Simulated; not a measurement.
# GeNH2 (quartet): a spread of methods, bases and active spaces at a displaced geometry (v2)

Aim: run GeNH2 (quartet) at one geometry under a spread of methods, basis sets, frozen cores, active spaces and options, and see what each costs and gives.

Method: the settings change from run to run; program: unnamed code, Gaussian basis.

## Step 1: The system

The geometry is a PBE0/def2-TZVP stationary point (not a proven minimum) with its atoms shifted at random (size 0.100 Å). No spin-orbit coupling is included. The filled d shell of Ge may be among the frozen orbitals whatever the setting's name suggests; the logs give the count.

4 atoms, charge 0, spin multiplicity 4.

Atoms are counted from 1 here; the program's logs count them from 0.

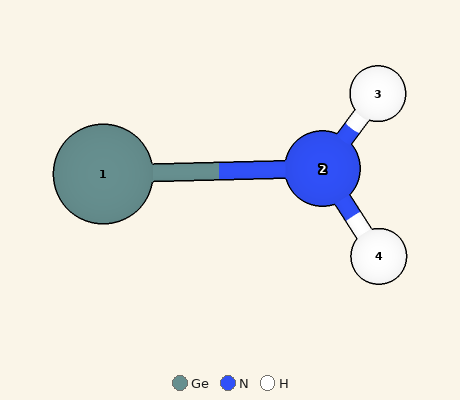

The geometry (germanium teal, nitrogen blue, hydrogen white); atoms are numbered from 1 in the order of the file.

## Step 2: HF/def2-SVP

Input file in.yaml:

```yaml
crystal:
  periodic: [false, false, false]
  atoms:
    - {symbol: Ge, position_ang: [0.027108, -0.000148, 0.429787]}
    - {symbol: N, position_ang: [-0.137766, 0.008226, -1.873875]}
    - {symbol: H, position_ang: [-0.061146, 0.806673, -2.475972]}
    - {symbol: H, position_ang: [0.021963, -0.910338, -2.457758]}
basis:
  gaussian: {orbitals: def2-SVP}
magnetization: {spin_polarized: true, initial_magnetization: 3}
hamiltonian: {xc: hf}
output: {orbitals: {seedname: orbitals}}
```

Launch:

```console
$ dft run in.yaml --threads 1 --pin off --events-out ev --progress --plain --max-ram 2393MiB
```

What it wrote:

```text
Functional definition: HF
  name "HF"
  cite "Fock, Z. Phys. 61, 126 (1930) doi:10.1007/BF01340294"
  parent pbe
  exchange = exact_x
  correlation = 0
564 factors; integrals over basis functions are off by at most 9.3e-4 eV
mean field evaluation 1: about -57975.3440 eV, gradient 1.0e1 eV
mean field evaluation 2: about -57975.3446 eV, gradient 1.0e1 eV
mean field evaluation 4: about -57976.1639 eV, gradient 1.2e0 eV
mean field evaluation 8: about -57976.1843 eV, gradient 1.0e-1 eV
mean field evaluation 16: about -57975.4069 eV, gradient 4.4e0 eV
mean field -57976.18487251 eV, -2130.5854963950 hartree, gradient 1.9e-5 eV, S^2 3.788579; 3 other end points of the search recorded, 0 dependent functions left out
reference -57976.18487251 eV, -2130.5854963950 hartree; 22, 19 occupied and 34, 37 virtual orbitals, 564 factors
Total energy: -57976.18487251 eV, -2130.5854963950 hartree
```

It took 1.6 s on 1 thread of Intel Xeon Platinum 8259CL at 2.50GHz, shared host.

From the report: ⟨S²⟩ of the determinant 3.789 (pure quartet: 3.75).

## Step 3: BCCD/STO-3G

in.yaml: that of step 2 with these lines changed.

```diff
@@ -8,5 +8,6 @@
 basis:
-  gaussian: {orbitals: def2-SVP}
-magnetization: {spin_polarized: true, initial_magnetization: 3}
-hamiltonian: {xc: hf}
-output: {orbitals: {seedname: orbitals}}
+  gaussian: {orbitals: STO-3G}
+magnetization: {spin_polarized: false, initial_magnetization: 3}
+hamiltonian: {xc: {name: B3LYP}, pseudopotentials: {relativity: scalar}}
+correlation: {method: bccd, electrons: valence, diis_vectors: 12}
+scf: {lower_state_search: off}
```

The command is unchanged.

What it wrote (excerpt; [...] marks lines left out):

```text
Functional definition: B3LYP
  name "B3LYP"
  cite "Stephens, Devlin, Chabalowski & Frisch, J. Phys. Chem. 98, 11623 (1994) doi:10.1021/j100096a001"
  cite "Becke, Phys. Rev. A 38, 3098 (1988) doi:10.1103/PhysRevA.38.3098"
  cite "Lee, Yang & Parr, Phys. Rev. B 37, 785 (1988) doi:10.1103/PhysRevB.37.785"
  cite "Vosko, Wilk & Nusair, Can. J. Phys. 58, 1200 (1980) doi:10.1139/p80-159"
[...]
263 factors; integrals over basis functions are off by at most 3.7e-5 eV
[...]
mean field -57820.19501988 eV, -2124.8529750447 hartree, gradient 6.6e-7 eV, S^2 3.750000; 0 other end points of the search recorded, 0 dependent functions left out
10 core orbitals not correlated: weight in the atoms' cores, before any rotation towards them, 1.000 or more for the frozen orbitals, at most 0.000 for the correlated occupied ones
reference -57775.61973474 eV, -2123.2148635300 hartree; 12, 9 occupied and 3, 6 virtual orbitals, 263 factors
second order -2.08306984 eV of doubles, -1.40493408 eV of singles
cycle   1  -3.51692882 eV  change    -1.5e0 eV  update   1.2e-1
[...]
cycle  20  -4.59320755 eV  change    2.0e-6 eV  update   4.6e-6
WARN: these amplitudes may be one of several solutions (largest doubles amplitude 0.08, level shift 12.88 eV)
Total energy: -57780.21294229 eV, -2123.3836607941 hartree
Relativity: scalar
Checks for a lower state left out: stability, starts, cluster_reference, orbital_swaps, neighbouring_geometries, increment
```

Run time: 2.1 s. Hardware: 1 thread of Intel Xeon Platinum 8259CL at 2.50GHz, shared host.

From the report: correlation -4.5932 eV; largest double amplitude 0.08. The report flags that the cluster equations may have other roots.

## Step 4: CISDTQ/STO-3G

in.yaml: that of step 3 with these lines changed.

```diff
@@ -10,4 +10,2 @@
 magnetization: {spin_polarized: false, initial_magnetization: 3}
-hamiltonian: {xc: {name: B3LYP}, pseudopotentials: {relativity: scalar}}
-correlation: {method: bccd, electrons: valence, diis_vectors: 12}
-scf: {lower_state_search: off}
+correlation: {active_space: {ras: {orbitals: [4, 3, 3], electrons: 11, max_holes: 4, max_particles: 4}, fixed_orbitals: true}}
```

The command is unchanged.

What it wrote:

```text
Functional definition: HF
  name "HF"
  cite "Fock, Z. Phys. 61, 126 (1930) doi:10.1007/BF01340294"
  parent pbe
  exchange = exact_x
  correlation = 0
262 factors; integrals over basis functions are off by at most 3.7e-5 eV
mean field evaluation 1: about -57319.7614 eV, gradient 8.8e0 eV
mean field evaluation 2: about -57319.7946 eV, gradient 8.8e0 eV
mean field evaluation 4: about -57320.3486 eV, gradient 5.8e-1 eV
mean field evaluation 8: about -57320.3502 eV, gradient 4.0e-6 eV
mean field evaluation 16: about -57320.0692 eV, gradient 1.9e0 eV
mean field -57320.35018926 eV, -2106.4840163263 hartree, gradient 1.3e-6 eV, S^2 3.750000; 2 other end points of the search recorded, 0 dependent functions left out
reference -57320.35018926 eV, -2106.4840163263 hartree; 22, 19 occupied and 3, 6 virtual orbitals, 262 factors
state -57320.63950205 eV, -2106.4946483755 hartree
Total energy: -57320.63950205 eV, -2106.4946483755 hartree
```

It took 0.54 s on 1 thread of Intel Xeon Platinum 8259CL at 2.50GHz, shared host.

From the report: 18,843 determinants.

## Step 5: BCCD(T) on ROHF/cc-pVDZ

in.yaml: that of step 4 with these lines changed.

```diff
@@ -8,4 +8,6 @@
 basis:
-  gaussian: {orbitals: STO-3G}
+  gaussian: {orbitals: cc-pVDZ}
 magnetization: {spin_polarized: false, initial_magnetization: 3}
-correlation: {active_space: {ras: {orbitals: [4, 3, 3], electrons: 11, max_holes: 4, max_particles: 4}, fixed_orbitals: true}}
+correlation: {method: bccd_t, electrons: outside_noble_gas, diis_vectors: 12}
+scf: {lower_state_search: off}
+output: {forces: true}
```

Same command.

What it wrote (excerpt; [...] marks lines left out):

```text
Functional definition: HF
  name "HF"
  cite "Fock, Z. Phys. 61, 126 (1930) doi:10.1007/BF01340294"
  parent pbe
[...]
554 factors; integrals over basis functions are off by at most 1.1e-3 eV
[...]
mean field -57983.64054058 eV, -2130.8594871430 hartree, gradient 4.2e-6 eV, S^2 3.750000; 0 other end points of the search recorded, 0 dependent functions left out
15 core orbitals not correlated: weight in the atoms' cores, before any rotation towards them, 1.000 or more for the frozen orbitals, at most 0.000 for the correlated occupied ones
reference -57983.64054058 eV, -2130.8594871430 hartree; 7, 4 occupied and 29, 32 virtual orbitals, 554 factors
second order -5.31062410 eV of doubles, -0.12649673 eV of singles
cycle   1  -6.09072685 eV  change   -6.5e-1 eV  update   6.2e-2
[...]
cycle  18  -6.32866480 eV  change   -3.1e-7 eV  update   5.7e-7
perturbative correction -0.13386649 eV, -0.0049195029 hartree
[...]
Total energy: -57990.10307187 eV, -2131.0969807876 hartree
Atom 0 at     0.027108    -0.000148     0.429787 Å, force     0.008456     0.020389     0.326425 eV/Å
Atom 1 at    -0.137766     0.008226    -1.873875 Å, force     0.185572    -3.053050    -0.260187 eV/Å
Atom 2 at    -0.061146     0.806673    -2.475972 Å, force     0.131935     0.999587    -1.048372 eV/Å
Atom 3 at     0.021963    -0.910338    -2.457758 Å, force    -0.325963     2.033074     0.982134 eV/Å
Dipole moment:     0.002568    -0.016385    -0.960376 e Å
Checks for a lower state left out: starts, cluster_reference, orbital_swaps, neighbouring_geometries, increment
```

Wall time 6 s (1 thread of Intel Xeon Platinum 8259CL at 2.50GHz, shared host).

From the report: correlation -6.4625 eV; largest double amplitude 0.05.

## Step 6: BCCD(T) on UHF/6-31G*

in.yaml: that of step 5 with these lines changed.

```diff
@@ -8,5 +8,5 @@
 basis:
-  gaussian: {orbitals: cc-pVDZ}
-magnetization: {spin_polarized: false, initial_magnetization: 3}
-correlation: {method: bccd_t, electrons: outside_noble_gas, diis_vectors: 12}
+  gaussian: {orbitals: "6-31G*", fitting: {mean_field: def2-universal-jkfit}}
+magnetization: {spin_polarized: true, initial_magnetization: 3}
+correlation: {method: bccd_t, electrons: outside_noble_gas}
 scf: {lower_state_search: off}
```

Launched as before.

What it wrote (excerpt; [...] marks lines left out):

```text
Functional definition: HF
  name "HF"
  cite "Fock, Z. Phys. 61, 126 (1930) doi:10.1007/BF01340294"
  parent pbe
[...]
379 factors; integrals over basis functions are off by at most 3.9e-2 eV
[...]
mean field -57976.68654445 eV, -2130.6039324991 hartree, gradient 5.8e-6 eV, S^2 3.785129; 0 other end points of the search recorded, 0 dependent functions left out
15 core orbitals not correlated: weight in the atoms' cores, before any rotation towards them, 1.000 or more for the frozen orbitals, at most 0.000 for the correlated occupied ones
reference -57976.68654445 eV, -2130.6039324991 hartree; 7, 4 occupied and 32, 35 virtual orbitals, 379 factors
second order -4.94806615 eV of doubles, -0.00000000 eV of singles
cycle   1  -5.56110312 eV  change   -6.1e-1 eV  update   6.3e-2
[...]
cycle  19  -5.83152850 eV  change   -3.3e-8 eV  update   7.6e-7
perturbative correction -0.11654164 eV, -0.0042828263 hartree
[...]
Total energy: -57982.63461460 eV, -2130.8225200451 hartree
Atom 0 at     0.027108    -0.000148     0.429787 Å, force     0.004325     0.025124     0.308701 eV/Å
Atom 1 at    -0.137766     0.008226    -1.873875 Å, force     0.261220    -2.978489    -0.578592 eV/Å
Atom 2 at    -0.061146     0.806673    -2.475972 Å, force     0.092105     0.888617    -0.834141 eV/Å
Atom 3 at     0.021963    -0.910338    -2.457758 Å, force    -0.357649     2.064748     1.104033 eV/Å
Dipole moment:     0.007183    -0.016311    -1.007217 e Å
Checks for a lower state left out: starts, cluster_reference, orbital_swaps, neighbouring_geometries, increment
```

Run time: 5.5 s. Hardware: 1 thread of Intel Xeon Platinum 8259CL at 2.50GHz, shared host.

From the report: ⟨S²⟩ of the determinant 3.785 (pure quartet: 3.75); correlation -5.9481 eV; largest double amplitude 0.05.

## Step 7: CASSCF(5,8)/cc-pVDZ

Input file in.yaml:

```yaml
crystal:
  periodic: [false, false, false]
  atoms:
    - {symbol: Ge, position_ang: [0.027108, -0.000148, 0.429787]}
    - {symbol: N, position_ang: [-0.137766, 0.008226, -1.873875]}
    - {symbol: H, position_ang: [-0.061146, 0.806673, -2.475972]}
    - {symbol: H, position_ang: [0.021963, -0.910338, -2.457758]}
basis:
  gaussian: {orbitals: cc-pVDZ}
magnetization: {spin_polarized: false, initial_magnetization: 3}
correlation: {active_space: {window: {electrons: 5, orbitals: 8}, states: [{multiplicity: 4, weights: [1, 1, 1]}]}}
scf: {lower_state_search: off}
```

Same command.

What it wrote (excerpt; [...] marks lines left out):

```text
Functional definition: HF
  name "HF"
  cite "Fock, Z. Phys. 61, 126 (1930) doi:10.1007/BF01340294"
  parent pbe
[...]
989 factors; integrals over basis functions are off by at most 1.7e-7 eV
[...]
mean field -57983.64062486 eV, -2130.8594902403 hartree, gradient 2.8e-6 eV, S^2 3.750000; 0 other end points of the search recorded, 0 dependent functions left out
reference -57983.64062486 eV, -2130.8594902403 hartree; 22, 19 occupied and 29, 32 virtual orbitals, 989 factors
state -57984.46638367 eV, -2130.8898363170 hartree
state -57982.63861662 eV, -2130.8226671167 hartree
state -57982.49358285 eV, -2130.8173372241 hartree
Total energy: -57983.19952771 eV, -2130.8432802193 hartree
Checks for a lower state left out: stability, starts, cluster_reference, orbital_swaps, neighbouring_geometries, increment
```

Wall time 9 s (1 thread of Intel Xeon Platinum 8259CL at 2.50GHz, shared host).

From the report: 560 determinants; active occupations (of the averaged states) 1.94, 1.00, 0.68, 0.68, 0.67, 0.01, 0.01, 0.01.

## Step 8: The runs in one table

Where basis and cores are those of an earlier UCCSDT(Q)/cc-pVDZ run (-57990.1434 eV), and the state is the same kind, the miss against it is given. † marks a result that the program doubts.

```
                                            level         correlated  functions  energy (eV)  from UCCSDT(Q) (meV)    time
                                      HF/def2-SVP                            56  -57976.1849                         1.6 s
BCCD/STO-3G (on B3LYP orbitals, relativity set) †            valence         25  -57780.2129                         2.1 s
                                    CISDTQ/STO-3G  outside noble gas         25  -57320.6395                        0.54 s
                          BCCD(T) on ROHF/cc-pVDZ  outside noble gas         51  -57990.1031                  40.3     6 s
                            BCCD(T) on UHF/6-31G*  outside noble gas         54  -57982.6346                         5.5 s
     CASSCF(5,8)/cc-pVDZ (mean of several states)                            51  -57983.1995                           9 s
```

## Step 9: Outcome

| quantity | value |
| --- | --- |
| runs | 6 |
| quickest | CISDTQ/STO-3G, 0.54 s |
| slowest | CASSCF(5,8)/cc-pVDZ (mean of several states), 9 s |

In words: Total energies in different bases, with other cores or another treatment of relativity can't be set against each other. CASSCF(5,8)/cc-pVDZ (mean of several states) took 17 times as long as CISDTQ/STO-3G; the jobs differ in more than the method.
